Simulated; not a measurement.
# Valence photoemission of Sn: which shell makes which peak

Sn in the tetragonal space group I4₁/amd, a = 5.839 Å and c = 3.188 Å. Calculated with the LDA functional (a plane-wave cutoff of 420 eV and 14 × 14 × 14 k-points); the density of states was taken on 24 × 24 × 24 k-points. Each shell's density of states is weighted with its atomic cross section and its angular factor (linearly polarised light, analyser at 10°) and broadened (Gaussian of 0.1 eV, Lorentzian of 0.1 eV growing by 0.08 eV per eV of depth).

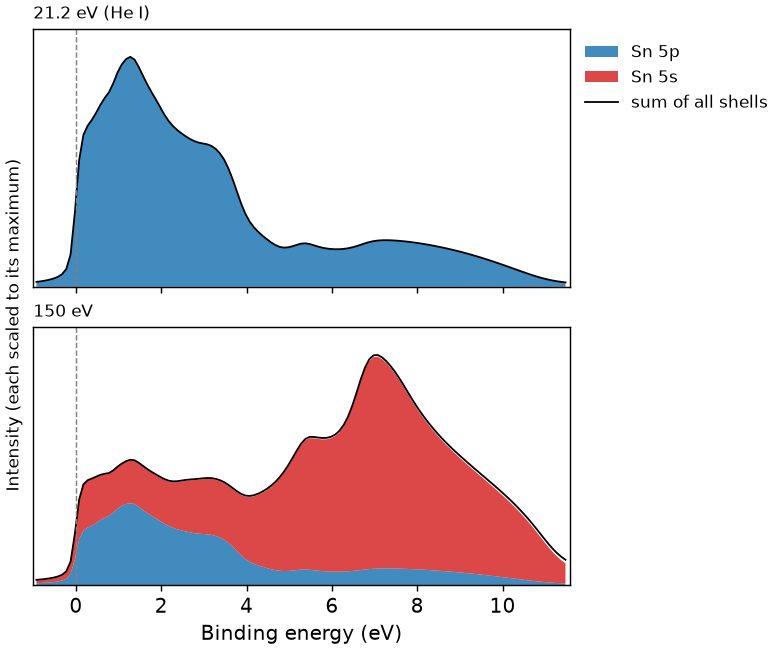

At 21.2 eV the plotted intensity is Sn 5p alone. At 150 eV the plotted intensity is mostly Sn 5s (75 %) with Sn 5p (23 %). The share of Sn 5s grows the most on going to the higher photon energy. Another strong line lies outside the plot: Sn 4d at 21.3 eV (with 150 eV photons). Measured levels of such inner shells lie deeper. Spin–orbit coupling, left out here, splits the Sn 4d line.

Measured spectra hold satellites and a background too, and their peaks are shifted by self-energy effects. The run has no spin–orbit coupling, which matters for Sn.

Measured cost: 9.7 s on 2 threads of AMD EPYC 9R45 (Zen 5), shared host (SCF, bands and DOS, LDA, Sn, 2 atoms, k-mesh 14×14×14, cutoff 420 eV, dense mesh 24×24×24).
